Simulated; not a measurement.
# Band structures of MoS₂ and WS₂

MoS₂ and WS₂ in one structure type (P6̄m2), both computed with PBEsol. They differ in one element alone, Mo and W, which stand in one column of the periodic table. Each panel has its zero at its own valence-band top.

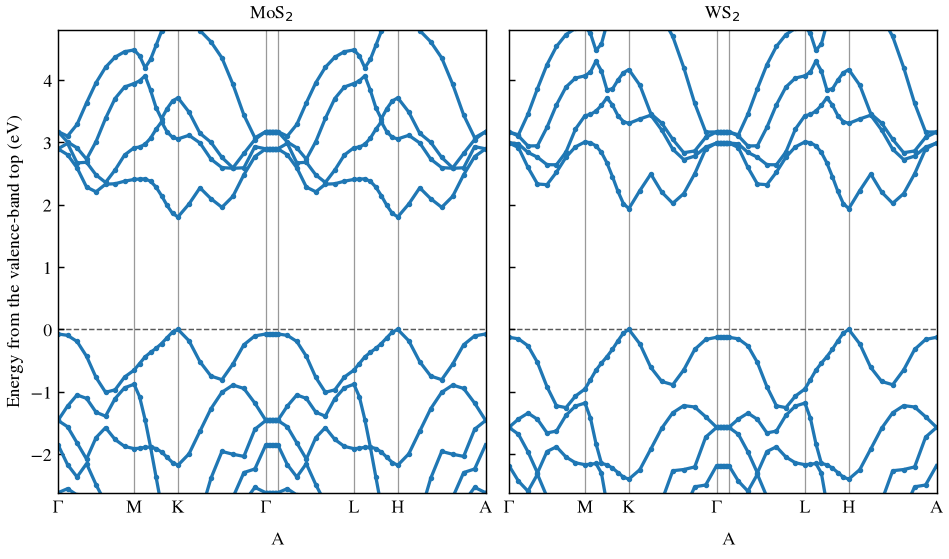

| compound | a (Å) | gap on the path (eV) | kind | valence top | conduction bottom |
| --- | --- | --- | --- | --- | --- |
| MoS₂ | 3.14 | 1.81 | direct | K and H | K and H |
| WS₂ | 3.15 | 1.94 | direct | K and H | K and H |

From MoS₂ to WS₂ the gap rises, from 1.81 to 1.94 eV. Both gaps are direct on this path. Spin–orbit coupling is left out, which matters most for the heaviest of them.

Wall times of the underlying runs (PBEsol, 3 atoms, k-mesh 12×12×2, cutoff 420 eV), on shared hosts:

| run | formula | dense mesh | hardware | wall time |
| --- | --- | --- | --- | --- |
| cell relaxation | MoS2 | – | 2 threads of Arm Neoverse V2 | 14 s |
| SCF, dense-mesh levels and bands, from a saved state | MoS2 | 24×24×4 | 2 threads of Arm Neoverse V2 | 26 s |
| SCF, dense-mesh levels and bands, from a saved state | WS2 | 18×18×4 | 4 threads of Arm Neoverse V1 | 13 s |

Each time is that of one step. Some steps read the files of earlier runs, which need not all be listed here.
